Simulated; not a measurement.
## Energy of FeI$_{2}$ along a strain of the cell

System: FeI$_{2}$ (P-3m1, 3 atoms in the cell).
Method: Kohn-Sham DFT of a periodic cell, PBEsol, all-electron LAPW, scalar-relativistic, spin-polarised.

The 5 runs differ only in the geometry, by a strain of the cell at fixed fractional positions. Against run 3, the strain is εxx = η and εyy = η. The structure derives from an entry of the Crystallography Open Database.

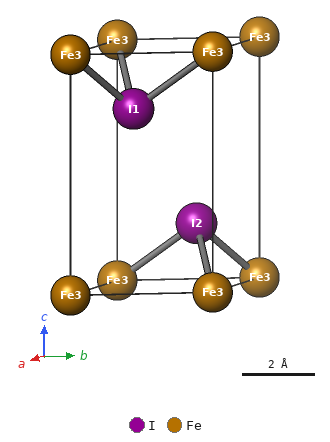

Figure 1. The structure of run 3 (ball-and-stick view of the cell of the calculation, seen at an oblique angle; atoms are numbered from 1 in the order of the input).

## Input of run 3
```yaml
crystal:
  lattice:
    - [4.04, 0.0, 0.0]
    - [-2.02, 3.4987426313, 0.0]
    - [0.0, 0.0, 6.75]
  atoms:
    - { symbol: I, position: [0.6666666667, 0.3333333333, 0.75] }
    - { symbol: I, position: [0.3333333333, 0.6666666667, 0.25] }
    - { symbol: Fe, position: [0.0, 0.0, 0.0], spin: 3.0 }
kpoints:
  mp_grid: { grid: [8, 8, 4] }
  band_path:
    path:
      - [0.0, 0.0, 0.0]
      - [0.5, 0.0, 0.0]
      - [0.3333333333, 0.3333333333, 0.0]
      - [0.0, 0.0, 0.0]
      - [0.0, 0.0, 0.5]
      - [0.5, 0.0, 0.5]
      - [0.3333333333, 0.3333333333, 0.5]
      - [0.0, 0.0, 0.5]
    npoints: 8
scf:
  occupations: { method: fermi_dirac, width: 0.05 }
hamiltonian:
  xc: pbesol
  pseudopotentials: { kind: all_electron, lapw: { basis_error: 0.002 } }
magnetization:
  spin_polarized: true
output:
  forces: true
  stress: true
  eigenvalues: true
```

Command:
```bash
dft run input.yaml --threads 4 --pin off --max-ram 12288MiB --backend cpu --events-out ev --progress --plain --runs-dir out
```

Lattice vectors (Å) and fractional positions of run 3:
```
   4.040000    0.000000    0.000000
  -2.020000    3.498743    0.000000
   0.000000    0.000000    6.750000
I   0.666667  0.333333  0.750000
I   0.333333  0.666667  0.250000
Fe  0.000000  0.000000  0.000000
```

Run 2 differs from it as follows:
```diff
-    - [4.04, 0.0, 0.0]
-    - [-2.02, 3.4987426313, 0.0]
+    - [3.9592, 0.0, 0.0]
+    - [-1.9796, 3.4287677787, 0.0]
```

## Results, with one run withheld

```csv
run,strain parameter η (%),"free energy per atom, from the lowest run given (meV)",pressure (GPa)
1,−4.0000,0.00,−1.13
2,−2.0000,?,?
3,0.0000,34.80,−3.69
4,2.0000,68.57,−4.57
5,4.0000,110.93,−5.26
```

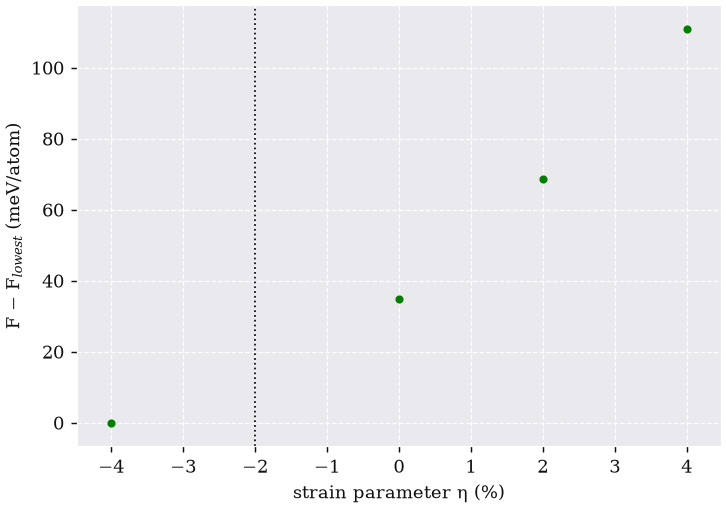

Figure 2. Free energy per atom of the runs given; the dotted line marks run 2.

Estimate the energy of run 2 from the others.

A quadratic polynomial in the coordinate, fitted to the 4 runs given, misses them by at most 0.51 meV per atom. With x = η − 0.5000, it reads F = 42.447 + 15.17 x + 1.2718 x² (meV per atom). At run 2 it gives 12.47 meV per atom, and the run itself gives 11.29. The fit has no minimum inside this range. So low a polynomial doesn't follow these energies more closely.

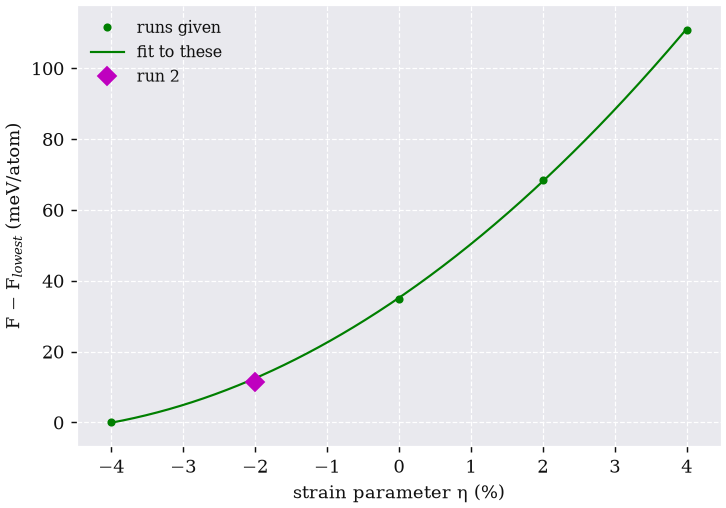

Figure 3. The fit and the withheld run.

## Output, shortened to warnings, some set-up lines, iterations and results (run 2)
```
Basis set: ecut = 209.8778728417215 eV, 651 PW (Γ), exchange–correlation at level 2
Symmetry: 12 space group operations
k-points: 35 of 256
Initial density: superposition of atomic densities (chi_scale 0.1, normalization cell, long waves kept (reshape's long-wave potential 0.17 eV rms))
[...]
SCF iter   1: F=—  HF=-421725.213196 eV  |F-HF|=—  |Δ(HF+E_count)|=         —  Δρ=1.12e-2 (↑1.12e-2 ↓8.92e-3)  dr2=3.32e-1  dr2_m=6.37e-2  M=3.971 μB ∫|m|=3.973 μB  β_m=0.30  …
SCF iter   2: F=—  HF=-421725.197276 eV  |F-HF|=—  |Δ(HF+E_count)|=   1.59e-2  Δρ=8.86e-3 (↑7.64e-3 ↓8.86e-3)  dr2=9.36e-2  dr2_m=4.53e-2  M=4.000 μB ∫|m|=4.007 μB  β_m=0.57  …
SCF iter   3: F=—  HF=-421725.179975 eV  |F-HF|=—  |Δ(HF+E_count)|=         —  Δρ=3.97e-3 (↑3.88e-3 ↓3.97e-3)  dr2=1.91e-1  dr2_m=3.45e-3  M=3.996 μB ∫|m|=4.006 μB  β_m=0.57  …
SCF iter   4: F=—  HF=-421725.246614 eV  |F-HF|=—  |Δ(HF+E_count)|=   6.66e-2  Δρ=4.88e-3 (↑1.77e-3 ↓4.88e-3)  dr2=5.53e-2  dr2_m=3.64e-3  M=4.000 μB ∫|m|=4.021 μB  β_m=0.44  …
SCF iter   5: F=—  HF=-421725.133170 eV  |F-HF|=—  |Δ(HF+E_count)|=   1.13e-1  Δρ=1.74e-3 (↑1.74e-3 ↓1.62e-3)  dr2=3.70e-2  dr2_m=7.08e-4  M=4.000 μB ∫|m|=4.016 μB  β_m=0.67  …
[... 6 lines ...]
SCF iter  12: F=—  HF=-421725.132476 eV  |F-HF|=—  |Δ(HF+E_count)|=   1.72e-6  Δρ=8.06e-6 (↑6.57e-6 ↓8.06e-6)  dr2=4.14e-7  dr2_m=3.81e-9  M=4.000 μB ∫|m|=4.020 μB  β_m=0.98  …
SCF iter  13: F=—  HF=-421725.132477 eV  |F-HF|=—  |Δ(HF+E_count)|=   5.20e-7  Δρ=4.56e-6 (↑3.42e-6 ↓4.56e-6)  dr2=8.72e-8  dr2_m=1.59e-9  M=4.000 μB ∫|m|=4.020 μB  β_m=0.99  …
SCF iter  14: F=—  HF=-421725.132477 eV  |F-HF|=—  |Δ(HF+E_count)|=   1.13e-7  Δρ=2.21e-6 (↑1.54e-6 ↓2.21e-6)  dr2=2.45e-8  dr2_m=3.22e-10  M=4.000 μB ∫|m|=4.020 μB  β_m=0.88 …
SCF iter  15: F=-421725.132477 eV  HF=-421725.132477 eV  |F-HF|=2.15e-9  |Δ(HF+E_count)|=   6.69e-9  Δρ=6.44e-7 (↑5.89e-7 ↓6.44e-7)  dr2=2.97e-9  dr2_m=1.02e-11  M=4.000 μB …
SCF 1 converged in 15 iterations: F = -421725.132477 eV  dr2 = 2.97e-9
NSCF: frozen V_eff on 57 k-points
SCF converged after 15 iterations
Magnetization: 3.9999 μB (35.0000 up, 31.0000 down)
Absolute magnetization: 4.0202 μB (∫|ρ↑−ρ↓|)
Spin contamination: 0.0208 ħ² per cell (⟨S²⟩ above its minimum at these occupations)
Per-site moments (μB) at R_I (Å): [(0.191677113266028, 1.430183757688087), (0.191677113266028, 1.430183757688087), (3.481401962663174, 1.4110737496143848)]
Free energy (F): -421725.132477 eV
Harris-Foulkes:  -421725.132477 eV  (|F-HF|=2.15e-9)
Internal energy: -421725.108036 eV  (E = F + TS)
E sigma→0 (E₀):  -421725.120257 eV
Entropy (-TS):   -0.024441 eV (-8.147 meV/atom)
Fermi energy:    9.531579 eV
--- Per-component energies (eV) ---
  E_band       = -3039.149360
  E_kinetic    = 444755.795097
  E_xc         = -11207.267567
  E_electrostatic = -855273.635566  (all electrons and nuclei)
  E_smearing   = -0.024441  (= −TS)
  E_closure    = 0.000000  (closes the sum)
  E_atoms      = -421711.803045  (free atoms, spherical and without spin; not in F)
  Σ components = -421725.132477   (vs F -421725.132477, Δ=0.00e0)
  Basis errors (estimates in eV, not in F): energy 9.0e-4 per atom: plane waves 7.8e-4 (4.5e-4 summed), levels above the bands 9.5e-72, relativity 4.0e-8, radial functions 1.2e-4, core shells 5.8e-9; eigenvalues (radial functions only) 3.6e-6; not estimated: angular momenta, meshes, grids; target …
--- Forces (eV/Å), atoms counted from 1 ---
  atom   1  I     -0.00000000     0.00000000     0.64420795
  atom   2  I      0.00000000    -0.00000000    -0.64420795
  atom   3  Fe     0.00000000     0.00000000     0.00000000
  max |Σ_I F_I| component: 5.78e-19 eV/Å
--- Stress (GPa, compression-positive) ---
       -2.273471      -0.000000       0.000000
       -0.000000      -2.273471      -0.000000
        0.000000      -0.000000      -3.130230
  P = ⅓ Tr σ = -2.5591 GPa (-25.591 kbar)
```

Timing: 5 timed runs behind this (PBEsol band structure; inputs of 3 atoms) needed 15 to 18 s of wall time each (median 16 s), on 4 threads of Intel Xeon Platinum 8375C (Ice Lake). The hosts were shared, so the times are rough. The program was a development build.
